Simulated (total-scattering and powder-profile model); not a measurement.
# BrF₅: how vibrations blur the distances

BrF₅ (space group Cmc2₁, No. 36); a = 6.373 Å, b = 7.185 Å and c = 7.732 Å (computed by DFT). G(r) was computed for X-rays from the same positions with three strengths of thermal motion, and cut at Q = 25 Å⁻¹.

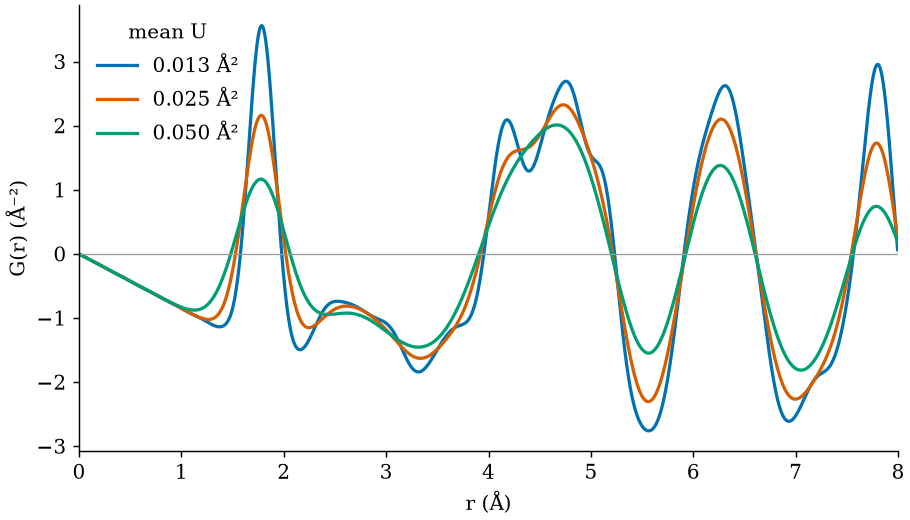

The highest peak shown, at 1.78 Å, sinks from 3.6 to 1.2 Å⁻² as the mean square displacement of the atoms (along one direction) goes from 0.013 to 0.050 Å². A pair's distance spreads by the displacements of both atoms, so its peak has the variance Uᵢ + Uⱼ; the number of pairs, and with it the area, stays. The model lets near neighbours move partly together, which keeps the first peaks sharper than the far ones. The structure is taken as given: this run doesn't tell whether it is the form that the compound takes at room conditions.
